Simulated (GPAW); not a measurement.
# GaN: convergence and level of theory in optics, part 2 of 2

How far do the settings move the optical read-outs of GaN? The cell comes from an older database entry, whose edges can differ from later determinations, mostly by under a per cent.

GPAW 26.7.0; DFT, PBE, plane-wave PAW (GPAW data sets), scalar-relativistic, RPA, optical limit.

So far. Step 5 (Scissors of 3 eV): ε∞ goes from 5.50 to 4.17 and the main peak goes from 8.11 to 11.1 eV, at about the same cost with the bands' step included (this step alone took 16 s, against 16 s). Step 6 (ALDA kernel): ε∞ goes from 5.50 to 5.68 and the main peak goes from 8.11 to 8.09 eV, at about the same cost with the bands' step included (this step alone took 21 s, against 16 s).

The database entry behind the starting cell differs from later determinations by our own check (about 0.3 % short, ideal inner coordinate), so it need not match the best structure at ambient conditions.

## 7. ALDA kernel with scissors of 0.5 eV (continued)

Level of this step: DFT, PBE, plane-wave PAW (GPAW data sets), scalar-relativistic, linear-response TDDFT with the ALDA kernel, optical limit (GPAW).

The Im ε, E ∥ x has structure finer than the step of the table below, so its rows give means over 1 eV, whole bins alone (the curve runs from 0 to 14.0 eV). Peaks (eV: height): base run 2.7: 1.76, 3.1: 1.93, 4.0: 2.40, 6.4: 6.85, 8.1: 7.37, 11.8: 5.45; ALDA kernel with scissors of 0.5 eV 3.1: 1.86, 3.6: 2.07, 4.6: 2.60, 6.5: 7.40, 8.6: 7.44, 12.3: 5.73.

The runs together, line E ∥ x. The Im ε, E ∥ x by photon energy; means over each step:

```tsv
photon energy (eV)	base run	ALDA kernel with scissors of 0.5 eV
1	0.0455	0.0294
2	0.423	0.187
3	1.34	0.952
4	1.65	1.70
5	2.65	2.24
6	5.87	4.70
7	6.45	6.98
8	6.36	6.56
9	5.19	5.87
10	4.08	4.78
11	4.29	4.03
12	4.88	5.22
13	3.18	4.02
```

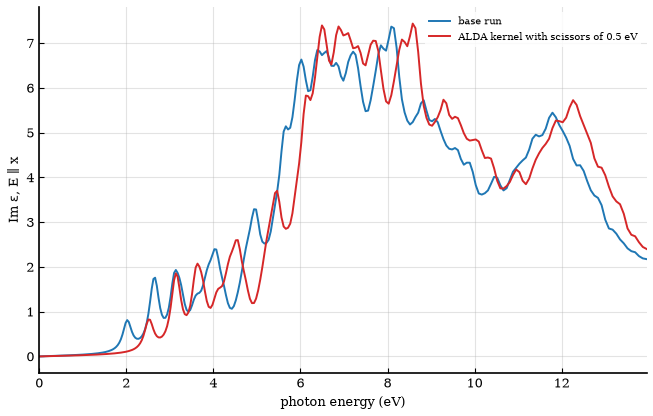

Im ε, E ∥ x against photon energy.

ε∞ goes from 5.50 to 5.35 and the main peak goes from 8.11 to 8.59 eV, at about the same cost with the bands' step included (this step alone took 21 s, against 16 s). Kernel and scissors change together here, so their effects are mixed.

## 8. ALDA kernel with scissors of 1 eV

df.py reads:

```python
from gpaw.response.df import DielectricFunction

df = DielectricFunction('full.gpw', frequencies={'type': 'nonlinear', 'domega0': 0.03, 'omega2': 8},
                        ecut=70,
                        eta=0.12,
                        nbands=35,
                        eshift=1,
                        txt='df.txt')
for direction in ['x', 'z']:
    df.get_dielectric_function(xc='ALDA', direction=direction, filename=f'df_{direction}.csv')
```

Run with:

```sh
$ OMP_NUM_THREADS=1 python df.py
```

Numbers of over 12 decimals in the logs are rounded to 6 here.

What it wrote:

```text
Using integrator: PointIntegrator
NonLinearFrequencyDescriptor(from 0.000 to 49.084 eV, 463 points)
Nonperiodic BCs:  [False False False]
Using integrator: PointIntegrator
NonLinearFrequencyDescriptor(from 0.000 to 49.084 eV, 463 points)
Nonperiodic BCs:  [False False False]

Calculating chi0 body with:
    Ground state adapter containing:
    Number of spins: 1
    Number of kpoints: 1008
    Number of irreducible kpoints: 112
    Number of completely occupied states: 8
    Number of partially occupied states: 8

    Linear response parametrization:
    q_c: [0.0, 0.0, 0.0]
[...]
Calculating chi0 optical extensions with:
    Ground state adapter containing:
    Number of spins: 1
    Number of kpoints: 1008
    Number of irreducible kpoints: 112
    Number of completely occupied states: 8
    Number of partially occupied states: 8

    Linear response parametrization:
    Number of frequency points: 463
    Planewave cutoff: 70.0
    Number of bands: 35
    Number of planewaves: 55
    Broadening (eta): 0.12
Integrating chi0 head and wings.

Symmetries of q_c:
    Direct symmetries (Uq -> q): 6
    Indirect symmetries (TUq -> q): 6
In total 12 allowed symmetries.

112 groups of equivalent kpoints. 88.888889% reduction.

Integral kind: spectral function wings
```

Wall time 21 s (1 thread of Arm Neoverse V1, shared host); peak memory 0.62 GiB.

This step gave:

```
electronic dielectric constant ε∞, mean over x, y and z (by symmetry where fewer were run) : 5.067
main peak of Im epsilon, first axis                                                        : 9.090 eV
```

The Im ε, E ∥ x has structure finer than the step of the table below, so its rows give means over 1 eV, whole bins alone (the curve runs from 0 to 14.0 eV). Peaks (eV: height): base run 2.7: 1.76, 3.1: 1.93, 4.0: 2.40, 6.4: 6.85, 8.1: 7.37, 11.8: 5.45; ALDA kernel with scissors of 1 eV 3.6: 1.85, 4.2: 2.07, 5.0: 2.62, 7.4: 7.39, 9.1: 7.43, 12.8: 5.73.

The runs together, line E ∥ x. The Im ε, E ∥ x by photon energy; means over each step:

```tsv
photon energy (eV)	base run	ALDA kernel with scissors of 1 eV
1	0.0455	0.0208
2	0.423	0.0607
3	1.34	0.454
4	1.65	1.44
5	2.65	1.81
6	5.87	3.01
7	6.45	6.54
8	6.36	6.74
9	5.19	6.42
10	4.08	5.24
11	4.29	4.21
12	4.88	4.56
13	3.18	5.01
```

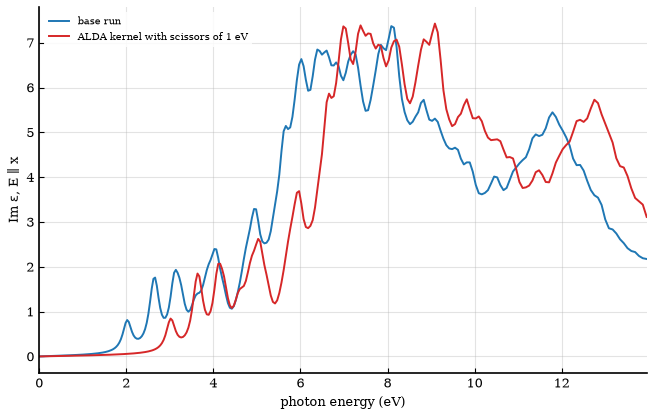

Im ε, E ∥ x against photon energy.

ε∞ goes from 5.50 to 5.07 and the main peak goes from 8.11 to 9.09 eV, at about the same cost with the bands' step included (this step alone took 21 s, against 16 s). Kernel and scissors change together here, so their effects are mixed.

## 9. Runs side by side

Times include the step that made the bands; memory is that of the last step alone.

Times are for 1 thread of Arm Neoverse V1, shared host. The runs compared:

```tsv
no.	run	electronic dielectric constant ε∞, mean over x, y and z (by symmetry where fewer were run)	main peak of Im epsilon, first axis (eV)	time	memory (GiB)
1	dielectric function, RPA	5.502	8.110	2.3 min	0.27
2	scissors of 2 eV	4.501	10.11	2.3 min	0.27
3	scissors of 3 eV	4.169	11.11	2.3 min	0.27
4	ALDA kernel	5.679	8.092	2.4 min	0.62
5	ALDA kernel with scissors of 0.5 eV	5.347	8.593	2.4 min	0.62
6	ALDA kernel with scissors of 1 eV	5.067	9.090	2.4 min	0.62
```

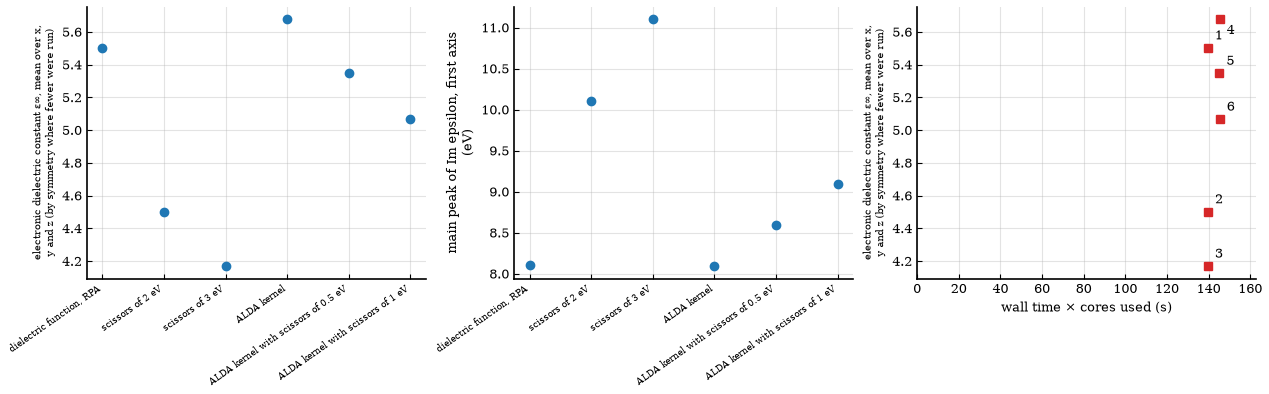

The series as plots; the last panel sets the first result against cost, with the runs numbered as in the table.

## 10. Results

| Quantity | Value |
| --- | --- |
| electronic dielectric constant ε∞, mean over x, y and z (by symmetry where fewer were run) (RPA) | 5.50 |
| main peak of Im epsilon, first axis | 8.11 eV |

ε∞ moves most in “scissors of 3 eV” (-24 %), “scissors of 2 eV” (-18 %) and “ALDA kernel with scissors of 1 eV” (-8 %). On the mesh the gap is 2.02 eV and the least direct gap 2.02 eV. Across the runs of step 9 the electronic dielectric constant ε∞, mean over x, y and z (by symmetry where fewer were run) runs from 4.17 (scissors of 3 eV) to 5.68 (ALDA kernel). In the base spectrum excitons and phonon-assisted transitions are missing; PBE gaps are as a rule too small, which pulls the onset down and ε∞ up. The sum runs over mesh points, so small or evenly spaced maxima can still be ripples of the mesh.

[Machine, clock and banner lines and Python warnings are left out of the logs.]

[Logs are printed without paths, hosts, clocks, repeated set-up lines and the standing remarks that a program may print on its own settings, such as how far it seeks lower states.]

[Hosts, paths, dates, database ids (printed as entryN), source tags and the programs' standing remarks are cut or masked in the printed files.]
